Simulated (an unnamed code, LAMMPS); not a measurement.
# Glassy 39BaO-61TiO2 (mol %) (94 atoms): where an added charge goes

Aim: add and remove one electron in glassy 39BaO-61TiO2 (mol %) (94 atoms), with atoms held and relaxed, and read trapping energy and localisation.

Calculated with the unnamed code; Kohn-Sham DFT, PBE, PAW (set soft_1), plane waves.

### 1. The starting structure

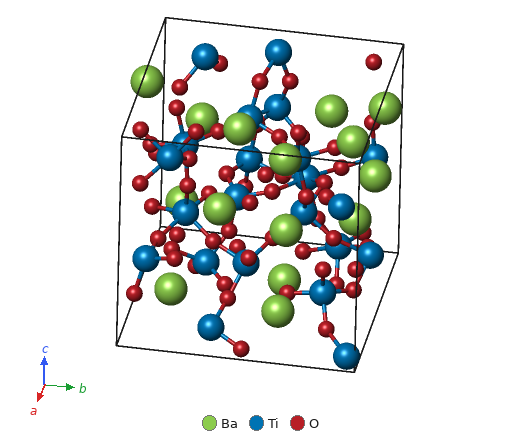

The cell as given, slightly off an axis (barium green, titanium blue, oxygen red). Bonds to atoms that aren't drawn are left out. Some periodic images of atoms are drawn too.

The cell holds 94 atoms: 14 Ba, 22 Ti and 58 O. Cell: a = 11.335 Å, b = 11.335 Å, c = 11.335 Å, α = 90.0°, β = 90.0°, γ = 90.0°. 94 atoms (14 Ba, 22 Ti, 58 O) placed at random at 4.7 g/cm³, melted at 4000 K for 10 ps at fixed volume with the Morse and Coulomb pair potential with partial charges (Pedone, Malavasi, Menziani, Cormack and Segre, J. Phys. Chem. B 110, 11780 (2006)). Quenched from 4000 K to 300 K at 50 K/ps and fixed volume, held 10 ps at zero pressure, then minimised at fixed cell.

What the set-up can't give: The quench rate of 50 K/ps is orders of magnitude faster than experiment, which tends to freeze in extra defects. The starting topology of bonds comes from the classical model, and needn't be the one that DFT or experiment would give. Only the Γ point is sampled, in a cell whose shortest periodic width is 11 Å. No spin–orbit coupling is included, so levels derived from the heavy atoms are approximate.

### 2. Single point at the start

The forces at the start show how far the geometry lies from a minimum of this functional.

input.yaml

```yaml
crystal:
  lattice:
    - [11.33512, 0.0, 0.0]
    - [0.0, 11.33512, 0.0]
    - [0.0, 0.0, 11.33512]
  atoms:
    - { symbol: Ba, position: [0.67328, 0.91491, 0.90609] }
    - { symbol: Ba, position: [0.71754, 0.17376, 0.13267] }
    - { symbol: Ba, position: [0.19606, 0.12174, 0.24603] }
    - { symbol: Ba, position: [0.9816, 0.66978, 0.24039] }
    - { symbol: Ba, position: [0.25928, 0.75016, 0.79577] }
    - { symbol: Ba, position: [0.14156, 0.18805, 0.61913] }
    - { symbol: Ba, position: [0.39702, 0.96273, 0.59145] }
    - { symbol: Ba, position: [0.80281, 0.38427, 0.5913] }
    - { symbol: Ba, position: [0.41518, 0.00087, 0.93077] }
    - { symbol: Ba, position: [0.69607, 0.9343, 0.55115] }
    - { symbol: Ba, position: [0.69351, 0.4418, 0.91908] }
    - { symbol: Ba, position: [0.47547, 0.60681, 0.09218] }
    - { symbol: Ba, position: [0.87671, 0.66694, 0.90589] }
    - { symbol: Ba, position: [0.84745, 0.67293, 0.55133] }
    - { symbol: Ti, position: [0.49094, 0.96713, 0.26605] }
    - { symbol: Ti, position: [0.17348, 0.19943, 0.93691] }
    - { symbol: Ti, position: [0.48645, 0.68334, 0.43407] }
    - { symbol: Ti, position: [0.25174, 0.7917, 0.15013] }
    - { symbol: Ti, position: [0.60466, 0.19952, 0.76041] }
    - { symbol: Ti, position: [0.59276, 0.20583, 0.43198] }
    - { symbol: Ti, position: [0.94449, 0.38433, 0.10567] }
    - { symbol: Ti, position: [0.7023, 0.48377, 0.28825] }
    - { symbol: Ti, position: [0.16733, 0.50545, 0.99354] }
    - { symbol: Ti, position: [0.96871, 0.92281, 0.76459] }
    - { symbol: Ti, position: [0.3773, 0.42686, 0.78894] }
    - { symbol: Ti, position: [0.09914, 0.49537, 0.68995] }
    - { symbol: Ti, position: [0.21784, 0.64596, 0.44083] }
    - { symbol: Ti, position: [0.34448, 0.37666, 0.38505] }
    - { symbol: Ti, position: [0.73428, 0.81346, 0.20682] }
    - { symbol: Ti, position: [0.56658, 0.66574, 0.73484] }
    - { symbol: Ti, position: [0.89408, 0.18596, 0.86401] }
    - { symbol: Ti, position: [0.09072, 0.9065, 0.49923] }
    - { symbol: Ti, position: [0.89788, 0.097, 0.3712] }
    - { symbol: Ti, position: [0.43275, 0.26944, 0.11086] }
    - { symbol: Ti, position: [0.98665, 0.96336, 0.0653] }
    - { symbol: Ti, position: [0.05318, 0.37471, 0.40036] }
    - { symbol: O, position: [0.74385, 0.11965, 0.38224] }
    - { symbol: O, position: [0.94652, 0.5355, 0.7225] }
    - { symbol: O, position: [0.82444, 0.51475, 0.38528] }
    - { symbol: O, position: [0.76212, 0.24494, 0.79021] }
    - { symbol: O, position: [0.13729, 0.55251, 0.84439] }
    - { symbol: O, position: [0.04307, 0.40151, 0.56338] }
    - { symbol: O, position: [0.32852, 0.45837, 0.94013] }
    - { symbol: O, position: [0.13217, 0.3478, 0.0205] }
    - { symbol: O, position: [0.34628, 0.74256, 0.50209] }
    - { symbol: O, position: [0.09469, 0.7685, 0.43389] }
    - { symbol: O, position: [0.16481, 0.61188, 0.60056] }
    - { symbol: O, position: [0.85615, 0.85301, 0.10627] }
    - { symbol: O, position: [0.20145, 0.63521, 0.07667] }
    - { symbol: O, position: [0.43979, 0.56519, 0.75128] }
    - { symbol: O, position: [0.8676, 0.05596, 0.96598] }
    - { symbol: O, position: [0.95822, 0.98721, 0.46733] }
    - { symbol: O, position: [0.54636, 0.37026, 0.08289] }
    - { symbol: O, position: [0.48266, 0.13238, 0.18432] }
    - { symbol: O, position: [0.88257, 0.29118, 0.99473] }
    - { symbol: O, position: [0.27528, 0.70415, 0.28368] }
    - { symbol: O, position: [0.92251, 0.06926, 0.74186] }
    - { symbol: O, position: [0.51932, 0.81642, 0.34405] }
    - { symbol: O, position: [0.57267, 0.57129, 0.34515] }
    - { symbol: O, position: [0.63088, 0.67716, 0.89445] }
    - { symbol: O, position: [0.44639, 0.27775, 0.44768] }
    - { symbol: O, position: [0.79156, 0.82212, 0.35008] }
    - { symbol: O, position: [0.9938, 0.52205, 0.04785] }
    - { symbol: O, position: [0.57087, 0.04913, 0.72528] }
    - { symbol: O, position: [0.96361, 0.22862, 0.42587] }
    - { symbol: O, position: [0.84193, 0.83779, 0.72896] }
    - { symbol: O, position: [0.35928, 0.35007, 0.22902] }
    - { symbol: O, position: [0.67925, 0.55222, 0.70588] }
    - { symbol: O, position: [0.59361, 0.15815, 0.927] }
    - { symbol: O, position: [0.52277, 0.05324, 0.40142] }
    - { symbol: O, position: [0.01449, 0.87933, 0.90743] }
    - { symbol: O, position: [0.34422, 0.93069, 0.21628] }
    - { symbol: O, position: [0.65119, 0.33481, 0.34371] }
    - { symbol: O, position: [0.09574, 0.08761, 0.02617] }
    - { symbol: O, position: [0.35052, 0.52511, 0.43473] }
    - { symbol: O, position: [0.11466, 0.52722, 0.37618] }
    - { symbol: O, position: [0.48902, 0.80785, 0.75944] }
    - { symbol: O, position: [0.62192, 0.92263, 0.16855] }
    [... 10 atom lines left out ...]
    - { symbol: O, position: [0.34894, 0.80312, 0.02329] }
    - { symbol: O, position: [0.31905, 0.20736, 0.02049] }
    - { symbol: O, position: [0.01374, 0.35276, 0.24195] }
    - { symbol: O, position: [0.57996, 0.70766, 0.5641] }
    - { symbol: O, position: [0.08235, 0.89166, 0.65839] }
    - { symbol: O, position: [0.93905, 0.05933, 0.22325] }
kpoints:
  mp_grid: { grid: [1, 1, 1] }
hamiltonian:
  xc: pbe
  pseudopotentials: { kind: paw, paw: { folder: soft_1 } }
scf:
  occupations: { method: fermi_dirac, width: 0.025 }
output:
  forces: true
```

Started as:

```sh
$ dft run input.yaml --threads 4 --pin off --max-ram 8192MiB --backend cpu --events-out ev --progress --plain --runs-dir out
```

Numbers of over 12 decimals in the logs are rounded to 6 here.

What it wrote:

```text
[...]
Pseudopotentials: kind: paw
Pseudopotential: Ba, paw, valence charge 10, recommended cutoff 420 eV (normal), soft_1/Ba.paw
Pseudopotential: Ti, paw, valence charge 12, recommended cutoff 420 eV (normal), soft_1/Ti.paw
Pseudopotential: O, paw, valence charge 6, recommended cutoff 420 eV (normal), soft_1/O.paw
[... 5 lines on functional and potentials left out ...]
Crystal: 94 atoms, lattice volume = 1456.392 Å³
Basis set: ecut = 420 eV, 28425 PW (Γ), exchange–correlation on 160×160×160 points (8 copies of the dense FFT grid, shifted against one another)
Bands: 470, of which v1, the nominal top of the filled ones, is band 376 counted from 1 (375 counted from 0)
Symmetry: 1 space group operations
Space group: P1 (ITA 1), of the structure as read, at distance tolerance 1.1e-4 Å
k-points: 1
[... 7 lines on functional and potentials left out ...]
Initial density: superposition of atomic densities (chi_scale 0.1, normalization cell, long waves 1 % of neutral atoms (reshape's long-wave potential 1.01 eV rms, cloud 2.81 Å wide))
Initial wavefunctions: pseudopotential atomic-orbital guess
[...]
SCF iter   1: F=—  HF=-171359.955860 eV  |F-HF|=—  |Δ(HF+E_count)|=         —  Δρ=7.36e-2  dr2=3.36e2  ethr=3.10e-3  ⟨swp⟩=9.0  Hψ=2170  notcnv=0  defer=58
preconditioner: auto → Kerker (q_TF=auto, 2.444 Å⁻¹)  [metal: Δε(μ)=0.034 eV  Ē_g=10.767 eV  σ=0.025 eV  W_gap=0.32  n_scr=364 (ndim 8)  ℏωp=22.8 eV  f_vac=0.003  D(μ)=47.78/eV (n_scr^D=364)]
[...]
SCF iter   9: F=—  HF=-171332.690579 eV  |F-HF|=—  |Δ(HF+E_count)|=   9.98e-2  Δρ=1.89e-3  dr2=1.65e-1  ethr=8.11e-5  ⟨swp⟩=4.0  Hψ=775  notcnv=0  defer=90
SCF iter  10: F=—  HF=-171332.653286 eV  |F-HF|=—  |Δ(HF+E_count)|=   3.73e-2  Δρ=4.15e-4  dr2=4.83e-3  ethr=2.19e-5  ⟨swp⟩=5.0  Hψ=674  notcnv=0  defer=56
automatic band count: iteration 10 solves 436 bands in place of 470: the levels show a gap, and the empty bands left out lie too high to hold charge; the band table lists the bands solved (type scf.n_extra_bands for more)
SCF iter  11: F=—  HF=-171332.652913 eV  |F-HF|=—  |Δ(HF+E_count)|=   3.73e-4  Δρ=1.40e-4  dr2=5.74e-4  ethr=6.42e-7  ⟨swp⟩=2.0  Hψ=653  notcnv=0  defer=56
SCF iter  12: F=—  HF=-171332.652810 eV  |F-HF|=—  |Δ(HF+E_count)|=   1.02e-4  Δρ=4.86e-5  dr2=4.26e-5  ethr=7.63e-8  ⟨swp⟩=2.0  Hψ=666  notcnv=0  defer=56
SCF iter  13: F=—  HF=-171332.650338 eV  |F-HF|=—  |Δ(HF+E_count)|=   2.47e-3  Δρ=2.32e-5  dr2=8.41e-6  ethr=5.67e-9  ⟨swp⟩=2.0  Hψ=781  notcnv=0  defer=56
SCF iter  14: F=—  HF=-171332.650340 eV  |F-HF|=—  |Δ(HF+E_count)|=   1.55e-6  Δρ=8.68e-6  dr2=1.18e-6  ethr=1.12e-9  ⟨swp⟩=2.0  Hψ=696  notcnv=0  defer=56
SCF iter  15: F=—  HF=-171332.650340 eV  |F-HF|=—  |Δ(HF+E_count)|=   2.44e-7  Δρ=2.57e-6  dr2=1.17e-7  ethr=1.57e-10  ⟨swp⟩=2.0  Hψ=653  notcnv=0  defer=56
SCF iter  16: F=-171332.650340 eV  HF=-171332.650340 eV  |F-HF|=6.98e-10  |Δ(HF+E_count)|=   4.02e-8  Δρ=1.02e-6  dr2=1.62e-8  ethr=1.33e-11  ⟨swp⟩=4.0  Hψ=1319  notcnv=0
SCF 1 converged in 16 iterations: F = -171332.650340 eV  dr2 = 1.62e-8
[...]
SCF converged after 16 iterations
Free energy (F): -171332.650340 eV
Harris-Foulkes:  -171332.650340 eV  (|F-HF|=6.98e-10)
Internal energy: -171332.650340 eV  (E = F + TS)
E sigma→0 (E₀):  -171332.650340 eV
Fermi energy:    8.361544 eV
--- Per-component energies (eV) ---
[...]
Σ components = -171332.650340   (vs F -171332.650340, Δ=0.00e0)
--- Forces (eV/Å), atoms counted from 1 ---
  atom   1  Ba     1.17044846    -0.14113353    -0.20945225
  atom   2  Ba    -0.02378629     0.00967039     0.02169999
  atom   3  Ba    -0.05150671    -0.04109069    -0.31283911
  atom   4  Ba     0.33519513    -0.19362453    -0.04952026
[...]
atom  94  O      0.60343135    -0.07109260    -1.26772549
  max |Σ_I F_I| component: 1.94e-5 eV/Å
```

Wall time 29 s (4 threads of Arm Neoverse V2, shared host); peak memory 2.3 GiB.

In the SCF lines HF is the Harris–Foulkes energy and dr2 the Hartree energy of the density residual, in eV; the loop may stop once dr2 is under the threshold and the program's other checks hold. Hψ counts applications of the Hamiltonian.

The r.m.s. force at the start is 0.72 eV/Å.

### 3. Relaxation

The atoms are relaxed in the fixed cell, aiming at the force tolerance of the input.

input.yaml

```yaml
crystal:
  lattice:
    - [11.33512, 0.0, 0.0]
    - [0.0, 11.33512, 0.0]
    - [0.0, 0.0, 11.33512]
  atoms:
    [... the 94 atom lines of step 2 ...]
kpoints:
  mp_grid: { grid: [1, 1, 1] }
hamiltonian:
  xc: pbe
  pseudopotentials: { kind: paw, paw: { folder: soft_1 } }
scf:
  occupations: { method: fermi_dirac, width: 0.025 }
output:
  forces: true
relax:
  f_tol: 0.05
  max_steps: 120
```

What it wrote:

```text
[...]
Crystal: 94 atoms, lattice volume = 1456.392 Å³
Basis set: ecut = 420 eV, 28425 PW (Γ), exchange–correlation on 160×160×160 points (8 copies of the dense FFT grid, shifted against one another)
Bands: 470, of which v1, the nominal top of the filled ones, is band 376 counted from 1 (375 counted from 0)
Symmetry: 1 space group operations
[...]
k-points: 1
[...]
SCF iter   1: F=—  HF=-171359.955853 eV  |F-HF|=—  |Δ(HF+E_count)|=         —  Δρ=7.36e-2  dr2=3.36e2  ethr=3.10e-3  ⟨swp⟩=9.0  Hψ=2170  notcnv=0  defer=58
[...]
SCF iter  11: F=—  HF=-171332.650363 eV  |F-HF|=—  |Δ(HF+E_count)|=   2.87e-3  Δρ=1.39e-4  dr2=5.78e-4  ethr=6.42e-7  ⟨swp⟩=2.0  Hψ=703  notcnv=0  defer=90
SCF iter  12: F=-171332.650320 eV  HF=-171332.650321 eV  |F-HF|=1.59e-6  |Δ(HF+E_count)|=   4.17e-5  Δρ=4.72e-5  dr2=4.11e-5  ethr=8.31e-9  ⟨swp⟩=3.0  Hψ=1516  notcnv=0
SCF 1 converged in 12 iterations: F = -171332.650320 eV  dr2 = 4.11e-5
[...]
relax step   1: F+E_penalty+E_count = -171332.65031955 eV  Δ(F+E_penalty+E_count) = +0.000e0 eV  max|allowed force component| = 1.926e0 eV/Å  Δτ_max = 0.0000 Å  (12 SCF iters, dr2 threshold 6.25e-5 eV, accepted)
[...]
relax step   2: F+E_penalty+E_count = -171335.63826305 eV  Δ(F+E_penalty+E_count) = -2.988e0 eV  max|allowed force component| = 1.299e0 eV/Å  Δτ_max = 0.1994 Å  (8 SCF iters, dr2 threshold 1.00e-4 eV, accepted)
[...]
relax step   3: F+E_penalty+E_count = -171336.78475371 eV  Δ(F+E_penalty+E_count) = -1.146e0 eV  max|allowed force component| = 9.553e-1 eV/Å  Δτ_max = 0.1949 Å  (8 SCF iters, dr2 threshold 1.00e-4 eV, accepted)
relax step   4: F+E_penalty+E_count = -171337.64413873 eV  Δ(F+E_penalty+E_count) = -8.594e-1 eV  max|allowed force component| = 5.512e-1 eV/Å  Δτ_max = 0.2000 Å  (8 SCF iters, dr2 threshold 1.00e-4 eV, accepted)
relax step   5: F+E_penalty+E_count = -171337.88395583 eV  Δ(F+E_penalty+E_count) = -2.398e-1 eV  max|allowed force component| = 3.676e-1 eV/Å  Δτ_max = 0.2000 Å  (7 SCF iters, dr2 threshold 1.00e-4 eV, accepted)
relax step   6: F+E_penalty+E_count = -171338.08208438 eV  Δ(F+E_penalty+E_count) = -1.981e-1 eV  max|allowed force component| = 3.578e-1 eV/Å  Δτ_max = 0.2000 Å  (8 SCF iters, dr2 threshold 4.50e-5 eV, accepted)
relax step   7: F+E_penalty+E_count = -171338.08136162 eV  Δ(F+E_penalty+E_count) = +7.228e-4 eV  max|allowed force component| = 3.894e-1 eV/Å  Δτ_max = 0.2000 Å  (8 SCF iters, dr2 threshold 5.69e-5 eV, rejected (line search))
relax step   8: F+E_penalty+E_count = -171338.16563895 eV  Δ(F+E_penalty+E_count) = -8.355e-2 eV  max|allowed force component| = 1.034e-1 eV/Å  Δτ_max = 0.0993 Å  (11 SCF iters, accepted)
relax step   9: F+E_penalty+E_count = -171338.17075055 eV  Δ(F+E_penalty+E_count) = -5.112e-3 eV  max|allowed force component| = 1.346e-1 eV/Å  Δτ_max = 0.0593 Å  (11 SCF iters, accepted)
relax step  10: F+E_penalty+E_count = -171338.17503882 eV  Δ(F+E_penalty+E_count) = -4.288e-3 eV  max|allowed force component| = 1.703e-1 eV/Å  Δτ_max = 0.1500 Å  (12 SCF iters, accepted)
relax step  11: F+E_penalty+E_count = -171338.19996299 eV  Δ(F+E_penalty+E_count) = -2.492e-2 eV  max|allowed force component| = 7.239e-2 eV/Å  Δτ_max = 0.0442 Å  (7 SCF iters, dr2 threshold 2.90e-5 eV, accepted)
relax step  12: F+E_penalty+E_count = -171338.24124950 eV  Δ(F+E_penalty+E_count) = -4.129e-2 eV  max|allowed force component| = 2.314e-1 eV/Å  Δτ_max = 0.2000 Å  (13 SCF iters, accepted)
relax step  13: F+E_penalty+E_count = -171338.27930961 eV  Δ(F+E_penalty+E_count) = -3.806e-2 eV  max|allowed force component| = 2.450e-1 eV/Å  Δτ_max = 0.1955 Å  (9 SCF iters, dr2 threshold 9.67e-6 eV, accepted)
relax step  14: F+E_penalty+E_count = -171338.32508001 eV  Δ(F+E_penalty+E_count) = -4.577e-2 eV  max|allowed force component| = 1.882e-1 eV/Å  Δτ_max = 0.0322 Å  (6 SCF iters, dr2 threshold 6.00e-5 eV, accepted)
relax step  15: F+E_penalty+E_count = -171338.28615070 eV  Δ(F+E_penalty+E_count) = +3.893e-2 eV  max|allowed force component| = 4.329e-1 eV/Å  Δτ_max = 0.2000 Å  (9 SCF iters, dr2 threshold 2.09e-5 eV, rejected (line search))
relax step  16: F+E_penalty+E_count = -171338.39014812 eV  Δ(F+E_penalty+E_count) = -6.507e-2 eV  max|allowed force component| = 1.373e-1 eV/Å  Δτ_max = 0.0976 Å  (12 SCF iters, accepted)
relax step  17: F+E_penalty+E_count = -171338.42153759 eV  Δ(F+E_penalty+E_count) = -3.139e-2 eV  max|allowed force component| = 1.557e-1 eV/Å  Δτ_max = 0.1000 Å  (8 SCF iters, dr2 threshold 1.00e-5 eV, accepted)
relax step  18: F+E_penalty+E_count = -171338.43598509 eV  Δ(F+E_penalty+E_count) = -1.445e-2 eV  max|allowed force component| = 1.342e-1 eV/Å  Δτ_max = 0.0650 Å  (8 SCF iters, dr2 threshold 1.29e-5 eV, accepted)
relax step  19: F+E_penalty+E_count = -171338.45872745 eV  Δ(F+E_penalty+E_count) = -2.274e-2 eV  max|allowed force component| = 1.061e-1 eV/Å  Δτ_max = 0.0478 Å  (7 SCF iters, dr2 threshold 1.34e-5 eV, accepted)
relax step  20: F+E_penalty+E_count = -171338.49431097 eV  Δ(F+E_penalty+E_count) = -3.558e-2 eV  max|allowed force component| = 1.303e-1 eV/Å  Δτ_max = 0.1353 Å  (9 SCF iters, dr2 threshold 7.04e-6 eV, accepted)
relax step  21: F+E_penalty+E_count = -171338.53387514 eV  Δ(F+E_penalty+E_count) = -3.956e-2 eV  max|allowed force component| = 2.147e-1 eV/Å  Δτ_max = 0.1909 Å  (9 SCF iters, dr2 threshold 1.06e-5 eV, accepted)
relax step  22: F+E_penalty+E_count = -171338.62010839 eV  Δ(F+E_penalty+E_count) = -8.623e-2 eV  max|allowed force component| = 2.510e-1 eV/Å  Δτ_max = 0.2000 Å  (7 SCF iters, dr2 threshold 4.61e-5 eV, accepted)
relax step  23: F+E_penalty+E_count = -171338.73708981 eV  Δ(F+E_penalty+E_count) = -1.170e-1 eV  max|allowed force component| = 2.184e-1 eV/Å  Δτ_max = 0.1949 Å  (7 SCF iters, dr2 threshold 6.30e-5 eV, accepted)
relax step  24: F+E_penalty+E_count = -171338.81947293 eV  Δ(F+E_penalty+E_count) = -8.238e-2 eV  max|allowed force component| = 2.462e-1 eV/Å  Δτ_max = 0.1950 Å  (7 SCF iters, dr2 threshold 3.61e-5 eV, accepted)
relax step  25: F+E_penalty+E_count = -171338.83419259 eV  Δ(F+E_penalty+E_count) = -1.472e-2 eV  max|allowed force component| = 3.962e-1 eV/Å  Δτ_max = 0.1347 Å  (7 SCF iters, dr2 threshold 4.59e-5 eV, accepted)
relax step  26: F+E_penalty+E_count = -171338.91370759 eV  Δ(F+E_penalty+E_count) = -7.952e-2 eV  max|allowed force component| = 2.427e-1 eV/Å  Δτ_max = 0.0603 Å  (6 SCF iters, dr2 threshold 1.00e-4 eV, accepted)
relax step  27: F+E_penalty+E_count = -171339.01818213 eV  Δ(F+E_penalty+E_count) = -1.045e-1 eV  max|allowed force component| = 2.543e-1 eV/Å  Δτ_max = 0.2000 Å  (8 SCF iters, dr2 threshold 2.21e-5 eV, accepted)
relax step  28: F+E_penalty+E_count = -171339.10798126 eV  Δ(F+E_penalty+E_count) = -8.980e-2 eV  max|allowed force component| = 3.992e-1 eV/Å  Δτ_max = 0.1970 Å  (8 SCF iters, dr2 threshold 2.43e-5 eV, accepted)
relax step  29: F+E_penalty+E_count = -171339.18848459 eV  Δ(F+E_penalty+E_count) = -8.050e-2 eV  max|allowed force component| = 3.740e-1 eV/Å  Δτ_max = 0.1929 Å  (7 SCF iters, dr2 threshold 1.00e-4 eV, accepted)
relax step  30: F+E_penalty+E_count = -171339.26833744 eV  Δ(F+E_penalty+E_count) = -7.985e-2 eV  max|allowed force component| = 2.031e-1 eV/Å  Δτ_max = 0.0602 Å  (6 SCF iters, dr2 threshold 1.00e-4 eV, accepted)
relax step  31: F+E_penalty+E_count = -171339.37523694 eV  Δ(F+E_penalty+E_count) = -1.069e-1 eV  max|allowed force component| = 2.254e-1 eV/Å  Δτ_max = 0.2000 Å  (9 SCF iters, dr2 threshold 1.22e-5 eV, accepted)
relax step  32: F+E_penalty+E_count = -171339.38248562 eV  Δ(F+E_penalty+E_count) = -7.249e-3 eV  max|allowed force component| = 2.446e-1 eV/Å  Δτ_max = 0.1395 Å  (8 SCF iters, dr2 threshold 1.50e-5 eV, accepted)
relax step  33: F+E_penalty+E_count = -171339.41789918 eV  Δ(F+E_penalty+E_count) = -3.541e-2 eV  max|allowed force component| = 2.003e-1 eV/Å  Δτ_max = 0.0651 Å  (6 SCF iters, dr2 threshold 5.98e-5 eV, accepted)
relax step  34: F+E_penalty+E_count = -171339.36695059 eV  Δ(F+E_penalty+E_count) = +5.095e-2 eV  max|allowed force component| = 3.241e-1 eV/Å  Δτ_max = 0.2000 Å  (9 SCF iters, dr2 threshold 2.69e-5 eV, rejected (line search))
relax step  35: F+E_penalty+E_count = -171339.44628108 eV  Δ(F+E_penalty+E_count) = -2.838e-2 eV  max|allowed force component| = 1.078e-1 eV/Å  Δτ_max = 0.0743 Å  (12 SCF iters, accepted)
relax step  36: F+E_penalty+E_count = -171339.42830174 eV  Δ(F+E_penalty+E_count) = +1.798e-2 eV  max|allowed force component| = 9.726e-2 eV/Å  Δτ_max = 0.1000 Å  (9 SCF iters, dr2 threshold 3.36e-6 eV, rejected (line search))
[...]
relax step  37: F+E_penalty+E_count = -171339.45123349 eV  Δ(F+E_penalty+E_count) = -4.952e-3 eV  max|allowed force component| = 3.393e-2 eV/Å  Δτ_max = 0.0387 Å  (11 SCF iters, accepted)
SCF converged after 11 iterations
Free energy (F): -171339.451233 eV
[...]
Internal energy: -171339.451233 eV  (E = F + TS)
E sigma→0 (E₀):  -171339.451233 eV
Fermi energy:    8.337699 eV
[...]
Σ components = -171339.451233   (vs F -171339.451233, Δ=0.00e0)
--- Forces (eV/Å), atoms counted from 1 ---
  atom   1  Ba    -0.00505633     0.00259133     0.00563600
  atom   2  Ba     0.00228123     0.00620594     0.00060750
  atom   3  Ba    -0.00585131     0.00161935     0.00444557
  atom   4  Ba    -0.01390418     0.00036171    -0.01156191
[...]
atom  94  O     -0.00792289    -0.00012235    -0.00935863
  max |Σ_I F_I| component: 2.56e-5 eV/Å
--- Relaxed structure (37 steps of the walk, 33 accepted, 0 SCFs on fresh bases) ---
  F+E_penalty+E_count = -171339.45123349 eV   max|allowed force component| = 3.393e-2 eV/Å
  atoms:
    - { symbol: Ba, position: [0.676374, 0.901163, 0.905557] }
    - { symbol: Ba, position: [0.723992, 0.173017, 0.129921] }
    - { symbol: Ba, position: [0.179213, 0.145366, 0.250474] }
    - { symbol: Ba, position: [1.005026, 0.658404, 0.247244] }
[...]
- { symbol: O, position: [0.942015, 0.056879, 0.191080] }
```

The job ended after 9.6 min (4 threads; peak memory 2.3 GiB).

The relaxation converged after 37 steps, 6.80 eV below its start, with a largest force component of 0.034 eV/Å.

[end of part 1 of 4]

[Logs are printed without paths, hosts, clocks, repeated set-up lines and the standing remarks that a program may print on its own settings, such as how far it seeks lower states.]

[Hosts, paths, dates, database ids (printed as entryN), source tags and the programs' standing remarks are cut or masked in the printed files.]
